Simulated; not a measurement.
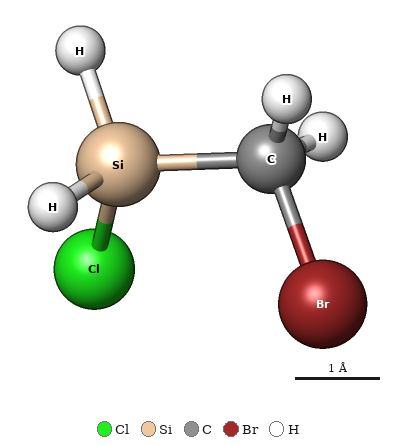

Fig. 1: The input geometry (ball-and-stick view, seen at a tilt).

Single-point calculation of CH₄BrClSi (charge +1)

System: CH₄BrClSi, charge +1, multiplicity 2.
Method: UKS wB97M-V/STO-3G.

Some settings of this run were made unusual or wrong on purpose. The geometry comes from this level: PBE0-D4/def2-TZVP.

**Input file**
```yaml
crystal:
  periodic: [false, false, false]
  atoms:
    - {symbol: Cl, position_ang: [-2.353460, -0.166095, 0.490025]}
    - {symbol: Si, position_ang: [-0.651268, 0.412680, -0.490813]}
    - {symbol: C, position_ang: [0.827080, -0.479490, 0.229714]}
    - {symbol: Br, position_ang: [1.125217, 0.070709, 2.067140]}
    - {symbol: H, position_ang: [-0.487711, 1.875330, -0.346369]}
    - {symbol: H, position_ang: [-0.794544, 0.032187, -1.918207]}
    - {symbol: H, position_ang: [1.735955, -0.242188, -0.324690]}
    - {symbol: H, position_ang: [0.690829, -1.560334, 0.237400]}
basis:
  gaussian: {orbitals: STO-3G, final_grid: {core_spheres: 1, valence_spheres: 1, degree: 5}}
total_charge: 1
magnetization: {spin_polarized: true, initial_magnetization: 1}
hamiltonian: {xc: {name: wB97M-V}}
scf: {lower_state_search: light}
```

Machine: 4 threads of Arm Neoverse V1, 23 GiB of memory available, shared host.

Run as:
```bash
dft run in.yaml --threads 4 --pin off --events-out ev --progress --plain --max-ram 10444MiB
```

**What the program printed**
```
Functional definition: wB97M-V
  name "wB97M-V"
  cite "Mardirossian & Head-Gordon, J. Chem. Phys. 144, 214110 (2016) doi:10.1063/1.4952647"
  cite "Becke, J. Chem. Phys. 107, 8554 (1997) doi:10.1063/1.475007"
  cite "Vydrov & Van Voorhis, J. Chem. Phys. 133, 244103 (2010) doi:10.1063/1.3521275"
  # Of w^i u^j: cxij and so on, Table III.
  parameter omega = 0.3/bohr
  parameter cx = 0.15
  parameter cx01 = 1.007
  parameter cx10 = 0.259
  parameter css00 = 0.443
  parameter css04 = -1.437
  parameter css10 = -4.535
  parameter css20 = -3.390
  parameter css43 = 4.278
  parameter cos00 = 1.000
  parameter cos10 = 1.358
  parameter cos20 = 2.924
  parameter cos21 = -8.812
  parameter cos60 = -1.390
  parameter cos61 = 9.142
  parameter b = 6.0
  parameter c = 0.01
  gx(w, u) = 1 - cx + cx01*u + cx10*w
  gss(w, u) = css00 + css04*u^4 + css10*w + css20*w^2 + css43*w^4*u^3
  gos(w, u) = cos00 + cos10*w + (cos20 + cos21*u)*w^2 + (cos60 + cos61*u)*w^6
  exchange = spin_sum(e_x_unif_sr(omega)*gx(b97_w, b97_u_x)) + cx*exact_x_sr(omega) + exact_x_lr(omega)
  correlation = spin_sum(e_c_pw_mod_same_spin*gss(b97_w, b97_u_same))
      + integral(e_c_pw_mod_opposite_spin*gos(b97_w_opposite, b97_u_opposite)) + vv10(b, c)
499 factors; integrals over basis functions are off by at most 2.6e-5 eV
172 factors; integrals over basis functions are off by at most 1.1e-6 eV
mean field evaluation 1: about -90537.2052 eV, gradient 1.6e1 eV
mean field evaluation 2: about -90538.9647 eV, gradient 1.3e1 eV
mean field evaluation 4: about -90540.0926 eV, gradient 8.1e-1 eV
mean field evaluation 8: about -90505.9913 eV, gradient 5.5e-1 eV
mean field evaluation 16: about -90506.0330 eV, gradient 7.8e-3 eV
mean field evaluation 32: about -90505.9850 eV, gradient 5.4e-6 eV
mean field -90506.03302087 eV, -3326.0353663243 hartree, gradient 3.1e-5 eV, S^2 0.750524; 2 other end points of the search recorded, 0 dependent functions left out
reference -90506.03302516 eV, -3326.0353664823 hartree; 38, 37 occupied and 7, 8 virtual orbitals, 499 factors
Total energy: -90506.03302516 eV, -3326.0353664823 hartree
```

**What the run reported**

| quantity | value |
| --- | --- |
| outcome | converged |
| total energy | −90506.0330 eV |
| ⟨S²⟩ | 0.751 |
| SCF solution under orbital rotations | stable |
| wall time | 16 s (CPU time 58 s) |
| peak memory | 0.17 GiB |

A setting was made wrong on purpose: grid. The run converged all the same; its numbers are those of the faulty input and shouldn't be used.
